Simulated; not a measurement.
# The vacancy V_Al in AlN (F-43m) at charge −1, part 2 of 2

Wanted: the geometry of V_Al at charge −1 in AlN (F-43m), and the states that it brings. We take a cell of 54 host atoms with 1 Al taken out.

Plane-wave PAW DFT, r2SCAN; relaxation and single points of a defect supercell at fixed charge in a uniform background.

So far: Starting point; Geometry, r2SCAN.

### Step 2. Geometry, r2SCAN (continued)

Level of this step: plane-wave PAW DFT, r2SCAN; relaxation of all atoms of a defect supercell at fixed charge in a uniform background; PAW set soft_1.

Relaxation path:

```csv
step,energy less that of the first step (eV),largest force component (eV/Å)
1,0.0000,2.2325
2,-1.9556,1.3153
3,-2.4825,0.3872
4,-2.5033,0.3234
5,-2.5218,0.0175
6,-2.5218,0.0172
7,-2.5219,0.0055
```

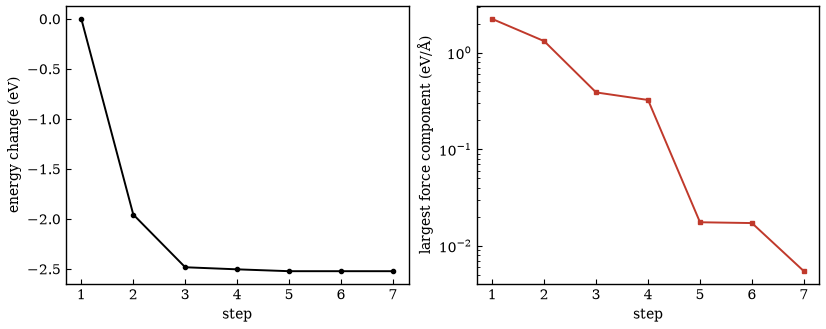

Energy and largest force along the relaxation.

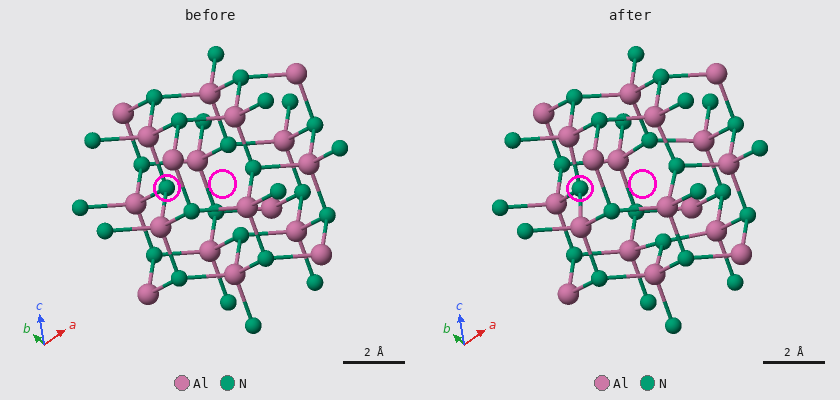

Before and after: the atoms that start within 5 Å of the centre. N18, which moves most, is ringed if it is among them. A ring with no atom in it marks the empty centre.

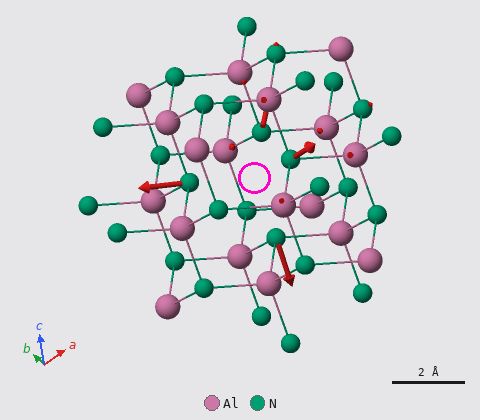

Displacements in the relaxation from the typed sites near the centre, exaggerated, the mean shift taken out; the longest in the cell stands for 0.23 Å. A ring marks the centre wherever it is empty.

The atoms that moved most (Å, from the sites as typed, ahead of the random displacement, the mean shift of all atoms taken out):

```csv
atom,dx,dy,dz,length
N18,0.127,-0.142,-0.138,0.235
N34,-0.138,-0.141,0.127,0.235
N35,0.107,0.132,0.107,0.201
N30,-0.098,0.121,-0.098,0.183
Al23,-0.018,0.019,-0.018,0.031
Al46,0.016,-0.008,0.016,0.024
Al25,0.016,-0.008,0.016,0.024
Al52,-0.001,-0.011,-0.020,0.023
```

The largest force component ends at 0.0055 eV/Å, within the tolerance of 0.02 eV/Å. The energy fell by 2.52 eV, counted from the randomly displaced start.

The atoms nearest to the centre after the run:

```csv
atom,distance (Å)
N30,2.071
N35,2.095
N34,2.126
N18,2.127
Al23,3.069
Al29,3.069
Al52,3.069
Al31,3.070
Al46,3.070
Al25,3.071
Al50,3.077
Al13,3.080
Al21,3.084
Al5,3.085
Al33,3.092
Al17,3.094
```

### Step 3. Single point on the relaxed structure

Defect states can disperse in a cell of this size, so the energy is taken again at a 2×2×2 shifted mesh, on the relaxed structure. This run also reports how far each state near the gap is spread.

The sampling is now a 2×2×2 shifted mesh.

Contents of qm1.point/input.yaml:

```yaml
crystal:
  checkpoint: "../qm1.relax_smeared.run"
  host: checkpoint
total_charge: -1
basis:
  ecutwfc: 500
  xc_grid: 2
hamiltonian:
  xc: r2scan
  pseudopotentials: { kind: paw, paw: { folder: soft_1 } }
kpoints:
  mp_grid: { grid: [2, 2, 2], shift: [0.5, 0.5, 0.5] }
scf:
  occupations: { method: fermi_dirac, width: 0.01 }
  max_iter: 100
output:
  forces: true
  eigenvalues: true
  charged_corrections:
    epsilon: 4.64
    static_epsilon: 8.51
    defect_position: [0.333333, 0.666667, 0.666667]
  eigenstates: { localisation: true }
  populations: true
  band_densities: [{ bands: [v1, v1] }, { bands: [c1, c1] }]
  write_density: true
  write_potential: true
  volumetric_format: npy
checkpoint:
  read: "../qm1.relax_smeared.run"
  write: "../qm1.point.run"
  compress: false
  write_wavefunctions: false
  write_every: 100000
```

The run is started by

```bash
$ dft run input.yaml --threads 4 --pin off --max-ram 7536MiB --backend cpu --events-out ev --progress --plain --runs-dir out
```

Numbers of over 12 decimals in the logs are rounded to 6 here.

The program printed:

```text
[...]
crystal.checkpoint: the structure is that of <dir>, a `relax` run, at its step 7: its result, under r2scan at a charge of -1 e; 53 atoms read, 0 with a starting moment; crystal.structure_sha256 for this input is
[...]
Crystal: 53 atoms, lattice volume = 563.102 Å³
Basis set: ecut = 500 eV, 14331 PW (Γ), exchange–correlation on 144×144×144 points (8 copies of the dense FFT grid, shifted against one another)
Bands: 160, of which v1, the nominal top of the filled ones, is band 107 counted from 1 (106 counted from 0)
Symmetry: 1 space group operations
[...]
k-points: 4 of 8 (time reversal used)
[...]
Stability of the state it starts from, as read at its close in the unpolarized treatment: not read negative (Ritz values of 1 − χ₀K, real part plus size of imaginary part, from 1.1 to 1.2, by its mixing steps under no symmetry)
[...]
SCF iter  17: F=-24509.719441 eV  HF=-24509.719441 eV  |F-HF|=6.65e-9  |Δ(HF+E_count)|=   1.70e-8  Δρ=1.03e-6  dr2=9.34e-9  dr2_τ=2.49e-9  ethr=4.67e-11  ⟨swp⟩=22.0  Hψ=5566  notcnv=0
SCF 1 converged in 17 iterations: F = -24509.719441 eV  dr2 = 9.34e-9
[...]
SCF converged after 17 iterations
Free energy (F): -24509.719441 eV
[...]
Internal energy: -24509.700800 eV  (E = F + TS)
E sigma→0 (E₀):  -24509.710120 eV
Entropy (-TS):   -0.018641 eV (-0.352 meV/atom)
Fermi energy:    7.386353 eV
[...]
--- Forces (eV/Å), atoms counted from 1 ---
  atom   1  Al     0.05126156     0.03781579     0.03285726
  atom   2  N     -0.05902800    -0.04581686    -0.03661049
  [... 15 atoms left out ...]
  atom  18  N     -0.06951341     0.06593824     0.17225930
  [... 4 atoms left out ...]
  atom  23  Al     0.05650701    -0.15374179     0.05575172
  [... 1 atom left out ...]
  atom  25  Al    -0.03887827     0.00950769     0.00982363
  [... 3 atoms left out ...]
  atom  29  Al     0.13396378     0.02070439     0.13494346
  atom  30  N     -0.06435209    -0.09987134    -0.06420172
  atom  31  Al     0.14152417     0.11384237    -0.12901134
  [... 2 atoms left out ...]
  atom  34  N      0.17122977     0.06520221    -0.06958959
  atom  35  N     -0.02852962    -0.20975559    -0.02799758
  [... 10 atoms left out ...]
  atom  46  Al     0.00893520     0.00970578    -0.04179548
  [... 5 atoms left out ...]
  atom  52  Al    -0.12992951     0.11375047     0.14117905
  [... 1 atom left out ...]
  max |Σ_I F_I| component: 1.03e-2 eV/Å
--- Charged-cell corrections in eV (Makov–Payne, q = -1.000 e, ε = 4.640 of the electrons, 8.510 with the ions) ---
[...]
E_corr1          = +0.542727  (monopole, q²α_M/2εL)
  F Makov-Payne    = n/a  (the rows are of the electrons' constant alone; dft place-levels tells what screens the charge)
[...]
--- Band table (eV) ---
[...]
[... further k-points left out ...]
--- Löwdin populations: 53 sites ---
  site symbol       q [e]
     0     Al      1.8964
     1      N      6.0528
  [... 15 atoms left out ...]
    17      N      5.9228
  [... 4 atoms left out ...]
    22     Al      1.8946
  [... 1 atom left out ...]
    24     Al      1.8975
  [... 3 atoms left out ...]
    28     Al      1.8927
    29      N      5.9251
    30     Al      1.8957
  [... 2 atoms left out ...]
    33      N      5.9229
    34      N      5.9653
  [... 10 atoms left out ...]
    45     Al      1.8975
  [... 5 atoms left out ...]
    51     Al      1.8957
  [... 1 atom left out ...]
  spilling = 0.008237 (of n_electrons = 214.000000)
--- Band densities, each state counted as filled ---
  window                                       electrons  max residual (eV)  cut levels
  bands: [v1, v1]                               2.000000             4.3e-8           0
  bands: [c1, c1]                               2.000000             5.1e-8           0
```

Run time: 52 s. Hardware: 4 threads of Arm Neoverse V2, shared host; peak memory 2.4 GiB; 3.3 min of CPU time.

Under r2SCAN at a 2×2×2 shifted mesh the largest force component on this structure is 0.21 eV/Å, so it isn't at rest in these settings.

States next to the filling edge at the first k-point, on the run's own zero (eigenstates.tsv). The participation number counts the atoms that a state is spread over, of 53; bands count from 0.

```csv
spin,band,energy (eV),occupation,participation,largest share on,share
both,100,6.001,2.00,21.2,N49,0.09
both,101,6.026,2.00,25.6,N35,0.09
both,102,6.032,2.00,25.4,N35,0.09
both,103,6.160,2.00,28.6,N35,0.08
both,104,6.164,2.00,29.4,N35,0.08
both,105,7.220,2.00,3.1,N35,0.55
both,106,7.413,0.13,4.0,N30,0.45
both,107,7.416,0.10,4.0,N18,0.35
both,108,11.496,0.00,46.8,Al36,0.03
both,109,11.599,0.00,47.4,Al9,0.03
both,110,11.609,0.00,47.0,Al15,0.03
```

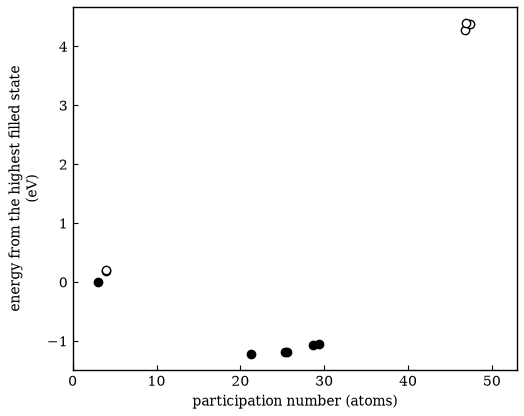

States next to the filling edge at the first k-point: energy against spread. Filled marks are occupied, open marks empty.

Löwdin populations of the atoms near the centre, and their excess over far atoms of the same element, which can also hold differences between inequivalent host sites (the log counts sites from 0):

```csv
atom,distance from the centre (Å),electrons,excess
N30,2.07,5.925,-0.122
N35,2.10,5.965,-0.082
N34,2.13,5.923,-0.124
N18,2.13,5.923,-0.124
Al23,3.07,1.895,-0.001
Al29,3.07,1.893,-0.003
Al52,3.07,1.896,0.000
Al31,3.07,1.896,0.000
```

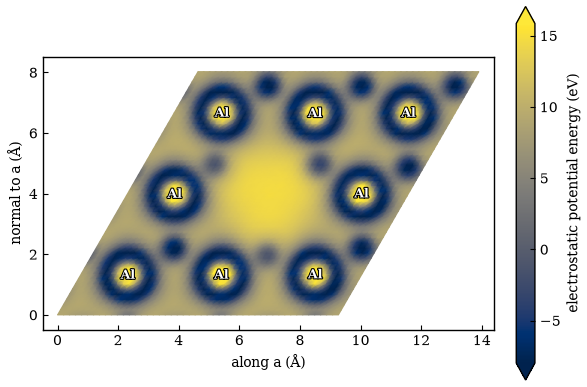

Electrostatic potential energy in the ac plane at fractional y = 0.667, through the centre, with atoms of Al within 0.45 Å of it. With pseudopotentials it is smooth inside the atoms' cores, unlike the true potential.

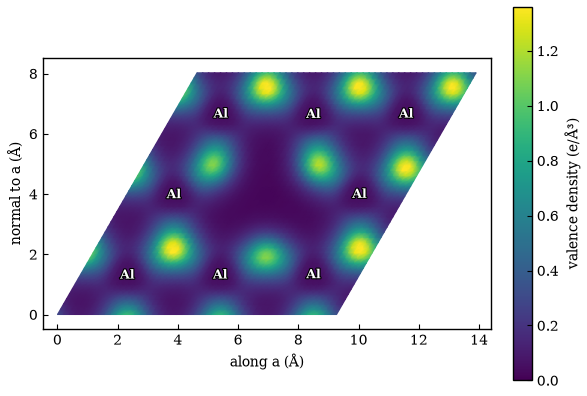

Valence density in the ac plane at fractional y = 0.667, through the centre, with atoms of Al within 0.45 Å of it. It is the smooth field of the valence electrons, not physical close to the nuclei.

From the caveats of place-levels on the r2SCAN run of this state at a 2×2×2 shifted mesh, each cut to its opening words:

- charge −1: its alignment with the host at atomic sites is doubtful: the mean over the far sites moves by +0.1108 eV from their farther parts to their nearer, more than [...]

### Step 4. Summary of results

```yaml
charge: −1
total_moment: none, the run has no spin polarisation
energy_over_the_lowest_state_of_this_charge_uncorrected: 0.57 eV
energy_gained_in_the_first_finished_relaxation_of_this_state_as_set_up: 2.52 eV, from the randomly displaced start
largest_displacement_from_the_ideal_sites: 0.23 Å
atoms_nearest_to_the_centre: N 2.07, N 2.10, N 2.13, N 2.13, Al 3.07, Al 3.07, Al 3.07, Al 3.07, Al 3.07, Al 3.07, Al 3.08, Al 3.08, Al 3.08, Al 3.09 Å
correction_by_place_levels_image_charge_and_alignment_r2scan: 0.67 eV
states_at_the_filling_edge: filled in part
```

What this shows: At charge −1 the cell relaxes by 2.52 eV from its start (a figure that depends in part on that start) in its first finished relaxation; after the last one (r2SCAN) atoms stand up to 0.23 Å from the ideal sites. place-levels (r2SCAN) holds charge −1 at 2 μB (lowest) and 0 μB (0.59 eV over the lowest), and puts (0/−1) at 1.68 eV and (−1/−2) at 2.43 eV above the valence top, with a gap of 3.92 eV. Another run of this charge, with another spin or start, lies 0.57 eV lower under r2SCAN at a 2×2×2 shifted mesh, so this is not the ground state. The energy fell by 2.522 eV from the randomly displaced start; against the sites as typed, N18 ends farthest off, by 0.23 Å, once the mean shift is taken out. Under r2SCAN at a 2×2×2 shifted mesh, some levels at the filling edge are filled in part, under a smearing of 0.01 eV. Fixed occupations did not converge here, and a width of 0.01 eV did. Limits: r2SCAN makes the gap too small and tends to spread out bound carriers; force components of up to 0.21 eV/Å remain in a run at the final settings.

[Logs are printed without paths, hosts, clocks, repeated set-up lines and the standing remarks that a program may print on its own settings, such as how far it seeks lower states.]

[Hosts, paths, dates, database ids (printed as entryN), source tags and the programs' standing remarks are cut or masked in the printed files.]

[A defect's name tells the site on which it was built; relaxed atoms can leave that site.]

[For some hosts the program warned that the k-mesh of the response run may be too coarse for force constants and the static dielectric constant; such warnings are not shown here.]
